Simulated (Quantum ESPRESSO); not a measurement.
# CsI: infrared lines

CsI in the cubic space group Pm3̄m; a = 4.508 Å. Zone-centre modes computed with PBEsol in Quantum ESPRESSO (a plane-wave cutoff of 952 eV and 4 × 4 × 4 k-points), at the computed lattice constants. Each line is drawn with a width of 4 cm⁻¹, chosen for the plot; the lines are those of transverse modes, and the longitudinal ones of polar modes lie higher.

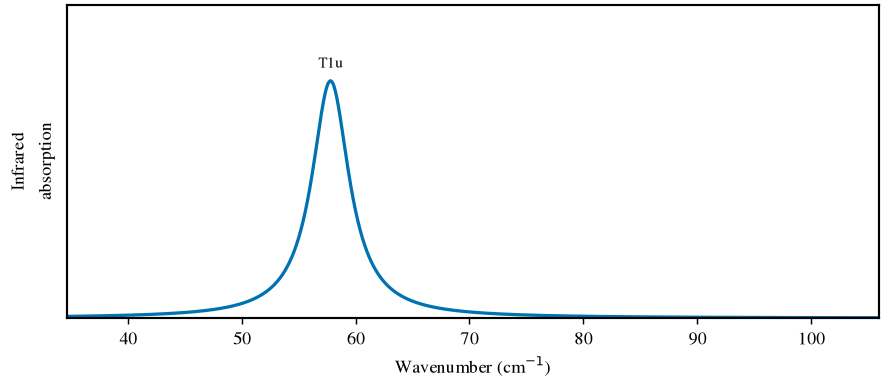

With two atoms in the primitive cell there are 3 optical modes. The two transverse ones lie at 57.8 cm⁻¹; the longitudinal one is lifted by its electric field.

Measured cost of this study's runs, whether or not they are used above (PBEsol, CsI, 2 atoms, k-mesh 4×4×4, cutoff 70 Ry), on shared hosts:

| program | run | hardware | wall time |
| --- | --- | --- | --- |
| Quantum ESPRESSO's pw.x | SCF | 4 MPI ranks of Intel Xeon at 2.70GHz | 7.1 s |
| Quantum ESPRESSO's ph.x | phonons by linear response | 4 MPI ranks of Intel Xeon at 2.70GHz | 73 s |
| Quantum ESPRESSO's dynmat.x | zone-centre modes, IR and Raman | 1 thread of Intel Xeon at 2.70GHz | 0.7 s |

Each time is that of one step. Some steps read the files of earlier runs, which need not all be listed here.

[This study's Quantum ESPRESSO runs used version 7.5.]
